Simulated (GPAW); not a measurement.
## CsI: optical spectrum from first principles

Aim: the dielectric function of CsI, and the optical constants that follow from it.

Method: DFT, PBE, plane-wave PAW (GPAW data sets), scalar-relativistic, RPA, optical limit, in GPAW 26.7.0.

## Step 1: Starting point

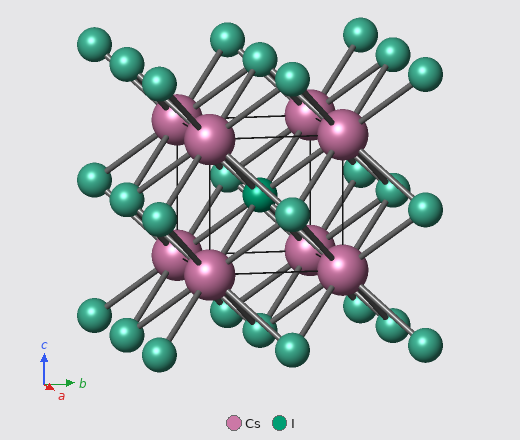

The starting structure, seen slightly off an axis (caesium pink, iodine teal). Some periodic images of atoms are drawn too.

As a file:

```cif
data_structure
_symmetry_space_group_name_H-M 'P 1'
_symmetry_Int_Tables_number 1
_cell_length_a 4.5667
_cell_length_b 4.5667
_cell_length_c 4.5667
_cell_angle_alpha 90.000
_cell_angle_beta 90.000
_cell_angle_gamma 90.000
_cell_volume 95.24
loop_
_atom_site_label
_atom_site_type_symbol
_atom_site_fract_x
_atom_site_fract_y
_atom_site_fract_z
_atom_site_occupancy
Cs1 Cs 0.00000 0.00000 0.00000 1
I2 I 0.50000 0.50000 0.50000 1
```

## Step 2: Ground state

First the ground state: is it a metal or has it a gap?

This step: DFT, PBE, plane-wave PAW (GPAW data sets), scalar-relativistic, ground state (GPAW 26.7.0).

File gs.py:

```python
from ase import Atoms
from ase.dft.bandgap import bandgap
from gpaw import GPAW, PW, FermiDirac

atoms = Atoms(['Cs', 'I'],
              cell=[[4.566700000000, 0.000000000000, 0.000000000000],
                    [0.000000000000, 4.566700000000, 0.000000000000],
                    [0.000000000000, 0.000000000000, 4.566700000000]],
              scaled_positions=[[0.000000000000, 0.000000000000, 0.000000000000],
                                [0.500000000000, 0.500000000000, 0.500000000000]],
              pbc=[True, True, True])
atoms.calc = GPAW(mode=PW(500), xc='PBE', kpts={'size': (5, 5, 5), 'gamma': True},
                  occupations=FermiDirac(0.05), maxiter=150, txt='gs.txt')
print('energy (eV)', atoms.get_potential_energy())
print('Fermi level (eV)', atoms.calc.get_fermi_level())
print('valence electrons', atoms.calc.get_number_of_electrons())
print('gap (eV)', bandgap(atoms.calc, output=None)[0])
print('direct gap (eV)', bandgap(atoms.calc, direct=True, output=None)[0])
atoms.calc.write('gs.gpw')
```

Command:

```bash
$ OMP_NUM_THREADS=1 python gs.py
```

Numbers of over 12 decimals in the logs are rounded to 6 here.

What it wrote:

```text
__  _  _
 | _ |_)|_||  |
 |__||  | ||/\| - 26.7.0

Versions:
  Python: 3.12.14
  ASE:    3.29.0
  Numpy:  2.5.5
  Scipy:  1.18.1
  Libxc:  7.0.0

Input parameters:
  mode=PW(ecut=500.0),
  kpts=MonkhorstPack(size=(5, 5, 5), gamma=True),
  maxiter=150,
  occupations=Occupations(name='fermi-dirac', width=0.05, fixmagmom=False),
  xc=XC(name='PBE')

Diagonalizing LCAO Hamiltonian
Converting LCAO to pw mode
    .----------.
   /|          |
  / |          |
 *  |          |
 |  |   I      |
 |  |          |
 |  .----------.
 | /          /
 |/          /
 Cs---------*

Atoms  # Å, Bohr magnetons
|   | symbol |        x |        y |        z |    initial magnetic moments |
| 0 |     Cs | 0.000000 | 0.000000 | 0.000000 | ( 0.0000,  0.0000,  0.0000) |
| 1 |      I | 2.283350 | 2.283350 | 2.283350 | ( 0.0000,  0.0000,  0.0000) |

Unit cell  # Å
| periodic |        x |        y |        z |  lengths |    angles |
|      yes | 4.566700 | 0.000000 | 0.000000 | 4.566700 | 90.000000 |
|      yes | 0.000000 | 4.566700 | 0.000000 | 4.566700 | 90.000000 |
|      yes | 0.000000 | 0.000000 | 4.566700 | 4.566700 | 90.000000 |

Number of symmetries: 48
Symmetry operations  # r_c * U_cc + t_c -> r_c
|    | kind |            matrix            |
|  0 |  E   |  1, 0, 0,  0, 1, 0,  0, 0, 1 |
|  1 |  σ   |  1, 0, 0,  0, 1, 0,  0, 0,-1 |
|  2 |  σ   |  1, 0, 0,  0, 0, 1,  0, 1, 0 |
|  3 |  C4  |  1, 0, 0,  0, 0, 1,  0,-1, 0 |
|  4 |  C4  |  1, 0, 0,  0, 0,-1,  0, 1, 0 |
|  5 |  σ   |  1, 0, 0,  0, 0,-1,  0,-1, 0 |
|  6 |  σ   |  1, 0, 0,  0,-1, 0,  0, 0, 1 |
|  7 |  C2  |  1, 0, 0,  0,-1, 0,  0, 0,-1 |
|  8 |  σ   |  0, 1, 0,  1, 0, 0,  0, 0, 1 |
|  9 |  C2  |  0, 1, 0,  1, 0, 0,  0, 0,-1 |
| 10 |  C3  |  0, 1, 0,  0, 0, 1,  1, 0, 0 |
| 11 |  S6  |  0, 1, 0,  0, 0, 1, -1, 0, 0 |
| 12 |  S6  |  0, 1, 0,  0, 0,-1,  1, 0, 0 |
| 13 |  C3  |  0, 1, 0,  0, 0,-1, -1, 0, 0 |
| 14 |  C4  |  0, 1, 0, -1, 0, 0,  0, 0, 1 |
| 15 |  S4  |  0, 1, 0, -1, 0, 0,  0, 0,-1 |
| 16 |  C3  |  0, 0, 1,  1, 0, 0,  0, 1, 0 |
| 17 |  S6  |  0, 0, 1,  1, 0, 0,  0,-1, 0 |
| 18 |  σ   |  0, 0, 1,  0, 1, 0,  1, 0, 0 |
| 19 |  C4  |  0, 0, 1,  0, 1, 0, -1, 0, 0 |
| 20 |  C2  |  0, 0, 1,  0,-1, 0,  1, 0, 0 |
| 21 |  S4  |  0, 0, 1,  0,-1, 0, -1, 0, 0 |
| 22 |  S6  |  0, 0, 1, -1, 0, 0,  0, 1, 0 |
| 23 |  C3  |  0, 0, 1, -1, 0, 0,  0,-1, 0 |
| 24 |  S6  |  0, 0,-1,  1, 0, 0,  0, 1, 0 |
| 25 |  C3  |  0, 0,-1,  1, 0, 0,  0,-1, 0 |
| 26 |  C4  |  0, 0,-1,  0, 1, 0,  1, 0, 0 |
| 27 |  σ   |  0, 0,-1,  0, 1, 0, -1, 0, 0 |
| 28 |  S4  |  0, 0,-1,  0,-1, 0,  1, 0, 0 |
| 29 |  C2  |  0, 0,-1,  0,-1, 0, -1, 0, 0 |
| 30 |  C3  |  0, 0,-1, -1, 0, 0,  0, 1, 0 |
| 31 |  S6  |  0, 0,-1, -1, 0, 0,  0,-1, 0 |
| 32 |  C4  |  0,-1, 0,  1, 0, 0,  0, 0, 1 |
| 33 |  S4  |  0,-1, 0,  1, 0, 0,  0, 0,-1 |
| 34 |  S6  |  0,-1, 0,  0, 0, 1,  1, 0, 0 |
| 35 |  C3  |  0,-1, 0,  0, 0, 1, -1, 0, 0 |
| 36 |  C3  |  0,-1, 0,  0, 0,-1,  1, 0, 0 |
| 37 |  S6  |  0,-1, 0,  0, 0,-1, -1, 0, 0 |
| 38 |  σ   |  0,-1, 0, -1, 0, 0,  0, 0, 1 |
| 39 |  C2  |  0,-1, 0, -1, 0, 0,  0, 0,-1 |
| 40 |  σ   | -1, 0, 0,  0, 1, 0,  0, 0, 1 |
| 41 |  C2  | -1, 0, 0,  0, 1, 0,  0, 0,-1 |
| 42 |  C2  | -1, 0, 0,  0, 0, 1,  0, 1, 0 |
| 43 |  S4  | -1, 0, 0,  0, 0, 1,  0,-1, 0 |
| 44 |  S4  | -1, 0, 0,  0, 0,-1,  0, 1, 0 |
| 45 |  C2  | -1, 0, 0,  0, 0,-1,  0,-1, 0 |
| 46 |  C2  | -1, 0, 0,  0,-1, 0,  0, 0, 1 |
| 47 |  i   | -1, 0, 0,  0,-1, 0,  0, 0,-1 |

BZ-sampling:
  Number of BZ points: 125
  Number of IBZ points: 10

  Monkhorst-Pack size: [5, 5, 5]
  Monkhorst-Pack shift: [0, 0, 0]

K-points  # in reciprocal-cell coordinates
|   |                                coordinates |     weight |
| 0 | (  0.00000000,   0.00000000,   0.00000000) | 0.00800000 |
| 1 | (  0.20000000,   0.00000000,   0.00000000) | 0.04800000 |
| 2 | (  0.20000000,   0.20000000,   0.00000000) | 0.09600000 |
| 3 | (  0.20000000,   0.20000000,   0.20000000) | 0.06400000 |
| 4 | (  0.40000000,   0.00000000,   0.00000000) | 0.04800000 |
| 5 | (  0.40000000,   0.20000000,   0.00000000) | 0.19200000 |
| 6 | (  0.40000000,   0.20000000,   0.20000000) | 0.19200000 |
| 7 | (  0.40000000,   0.40000000,   0.00000000) | 0.09600000 |
| 8 | (  0.40000000,   0.40000000,   0.20000000) | 0.19200000 |
| 9 | (  0.40000000,   0.40000000,   0.40000000) | 0.06400000 |

Plane wave coefficients: 2469
Cutoff: 500.0 eV

Spin-components: 1 (collinear spins)
Bands:           9
Projectors:      10
Spin-degeneracy: 2
Datatype:        complex128

Parallelization:
  kpt:    1
  domain: 1
  band:   1

Density:
  Valence electrons: 16.0
  Components: 1
  Grid points: [24 24 24]
  Charge: 0.0  # |e|

Potential:
  Grid points: [24 24 24]

species:
  Cs:
    name:    Caesium
    id:
    Z:       55.0
    valence: 9
    core:    46
    charge:  0.0  # [|e|]
    compensation charges:
      type: gauss
      rc: 0.33  # [Å]
      lmax: 2
    cutoffs:
      filter: 2.06  # [Å]
      core: 2.51  # [Å]
    projectors
    | kind |    occ | energy [eV] | rcut [Å] |
    |   5s |  2.000 |     -26.706 |    1.164 |
    |   6s |  1.000 |      -2.085 |    1.164 |
    |   5p |  6.000 |     -13.523 |    1.058 |
    |    p |        |      13.688 |    1.058 |
    |    d |        |       0.000 |    1.058 |

    Using partial waves for Cs as LCAO basis

  I:
    name:    Iodine
    id:
    Z:       53.0
    valence: 7
    core:    46
    charge:  0.0  # [|e|]
    compensation charges:
      type: gauss
      rc: 0.37  # [Å]
      lmax: 2
    cutoffs:
      filter: 2.06  # [Å]
      core: 2.90  # [Å]
    projectors
    | kind |    occ | energy [eV] | rcut [Å] |
    |   5s |  2.000 |     -17.382 |    1.164 |
    |   5p |  5.000 |      -7.088 |    1.164 |
    |    s |        |       9.829 |    1.164 |
    |    p |        |      20.123 |    1.164 |
    |    d |        |       0.000 |    1.164 |

    Using partial waves for I as LCAO basis

Reference energy: -405340.872152  # eV

eigensolver:
  PPCG
  Converge bands: occupied
  niter=2

density mixing:
  MSR1-Mixer
  Pratt-step length: 0.05
  Maximum mixing coefficient: 0.75
  Old densities: 10
  SVD Regularization: 0.005
  Good broyden scale: 1.0
  Trust region scale: 1.0
  Backstep threshold: 4.0
  History deletion threshold: 6.0
  Fourier metric: weight=20.0, sigma=0.015

occupation numbers:
  Fermi-Dirac:
    width: 0.0500  # eV

poisson solver:
  ecut: 4000.0  # eV

xc functional:
  name: PBE with 2 nearest neighbor stencil

convergence criteria:
- Maximum [total energy] change in last 3 cyles: 0.0005 eV / valence electron
- Maximum integral of absolute [dens]ity change: 0.0001 electrons / valence electron
- Maximum integral of absolute [eigenst]ate change: 4e-08 eV^2 / valence electron
maximum number of iterations: 150

SCF iterations
|iter     |      energy | eigst |  dens |
|iter:   1||   -5.633478 | -1.03 |       |
|iter:   2||   -5.592880 | -2.92 | -1.28 |
|iter:   3||   -5.394785 | -1.80 | -1.31 |
|iter:   4||   -5.393941 | -3.36 | -1.78 |
|iter:   5||   -5.394364c| -4.34 | -2.22 |
|iter:   6||   -5.394452c| -5.27 | -2.89 |
|iter:   7||   -5.394460c| -6.46 | -3.49 |
|iter:   8||   -5.394460c| -7.77c| -4.26c|

Converged in 8 steps
SCF loop duration: 3.075 s (0.384 s/step)
Energy contributions relative to reference atoms: (reference = -405340.872152)

Energy contributions:
  Kinetic:           8.691234
  Coulomb:          -7.982820
  Zero:             -0.053215
  External:          0.000000
  Xc:               -6.049659
  Entropy:          -0.000000
  Spinorbit:         0.000000
  ----------------------------
  Free energy:      -5.394460
  Extrapolated:     -5.394460

dipole moment: (-25.684085, -25.684085, -25.684085)  # |e|*Ang

Fermi level: 4.261
Eigenvalues  # (at kpt = [0.000, 0.000, 0.000])
| band index |      eig [eV] | occ [0-2] |
|          0 |       -17.770 |     2.000 |
|          1 |        -8.038 |     2.000 |
|          2 |        -4.500 |     2.000 |
|          3 |        -4.500 |     2.000 |
|          4 |        -4.500 |     2.000 |
|          5 |         2.504 |     2.000 |
|          6 |         2.504 |     2.000 |
|          7 |         2.504 |     2.000 |
|          8 |         6.485 |     0.000 |

Gap: 3.938 eV
Transition (v -> c):
  (s=0, k=7, n=7, [0.40, 0.40, 0.00]) -> (s=0, k=0, n=8, [0.00, 0.00, 0.00])
Direct/indirect transitions are different
Direct gap: 3.981 eV
Transition at: (s=0, k=0, n=7, [0.00, 0.00, 0.00])

--- standard output ---
energy (eV) -5.394460
Fermi level (eV) 4.261369
valence electrons 16.0
gap (eV) 3.938014
direct gap (eV) 3.980629
```

The job ended after 4.6 s (1 thread of Arm Neoverse V1, shared host; peak memory 0.14 GiB).

This step gave:

| Item | Value |
| --- | --- |
| energy | -5.394 eV |
| Fermi energy | 4.261 eV |
| gap on the k-mesh | 3.938 eV |
| direct gap on the mesh | 3.981 eV |
| electrons | 16 |

There is a gap, 3.94 eV on this mesh (points off the mesh can give less), so no carriers' term is needed.

## Step 3: Bands for the response

The response needs many more empty bands than the density does.

This step: DFT, PBE, plane-wave PAW (GPAW data sets), scalar-relativistic, bands at fixed density (GPAW 26.7.0).

File nscf.py:

```python
from ase.dft.bandgap import bandgap
from gpaw import GPAW, FermiDirac

calc = GPAW('gs.gpw').fixed_density(kpts={'size': (8, 8, 8), 'gamma': True}, nbands=59, convergence={'bands': 53},
                                    occupations=FermiDirac(0.001), txt='nscf.txt')
print('gap (eV)', bandgap(calc, output=None)[0])
print('direct gap (eV)', bandgap(calc, direct=True, output=None)[0])
print('top band over the Fermi level (eV)', min(calc.get_eigenvalues(kpt=k)[52] for k in range(len(calc.get_ibz_k_points()))) - calc.get_fermi_level())
calc.write('full.gpw', mode='all')
```

Command:

```bash
$ OMP_NUM_THREADS=1 python nscf.py
```

What it wrote:

```text
Diagonalizing LCAO Hamiltonian
Converting LCAO to pw mode
convergence criteria:
- Maximum integral of absolute [eigenst]ate change: 4e-08 eV^2 / valence electron
maximum number of iterations: 150

SCF iterations
|iter     |      energy | eigst |  dens |
|iter:   1||             | +3.95 |       |
|iter:   2||             | +2.67 |       |
|iter:   3||             | +1.62 |       |
|iter:   4||             | +0.29 |       |
|iter:   5||             | -0.80 |       |
|iter:   6||             | -1.76 |       |
|iter:   7||             | -2.52 |       |
|iter:   8||             | -3.36 |       |
|iter:   9||             | -4.02 |       |
|iter:  10||             | -4.74 |       |
|iter:  11||             | -5.29 |       |
|iter:  12||             | -5.88 |       |
|iter:  13||             | -6.34 |       |
|iter:  14||             | -6.63 |       |
|iter:  15||             | -6.92 |       |
|iter:  16||             | -7.17 |       |
|iter:  17||             | -7.40c|       |
SCF steps: 17
  __  _  _
 | _ |_)|_||  |
 |__||  | ||/\| - 26.7.0

Versions:
  Python: 3.12.14
  ASE:    3.29.0
  Numpy:  2.5.5
  Scipy:  1.18.1
  Libxc:  7.0.0

Input parameters:
  mode=PW(ecut=500.0),
  convergence={'bands': 53},
  gpts=array([24, 24, 24]),
  kpts=MonkhorstPack(size=(8, 8, 8), gamma=True),
  maxiter=150,
  nbands=59,
  occupations=Occupations(name='fermi-dirac', width=0.001, fixmagmom=False),
  parallel={},
  xc=XC(name='PBE')

--- standard output ---
gap (eV) 3.892541
direct gap (eV) 3.980629
top band over the Fermi level (eV) 28.694280
```

Wall time 2 min (1 thread); peak memory 0.24 GiB.

Read-outs, printed or worked out from the files:

```
gap on the k-mesh : 3.893 eV
```

(Part 1 of 2 ends here.)

[Machine, clock and banner lines and Python warnings are left out of the logs.]

[Logs are printed without paths, hosts, clocks, repeated set-up lines and the standing remarks that a program may print on its own settings, such as how far it seeks lower states.]

[Hosts, paths, dates, database ids (printed as entryN), source tags and the programs' standing remarks are cut or masked in the printed files.]
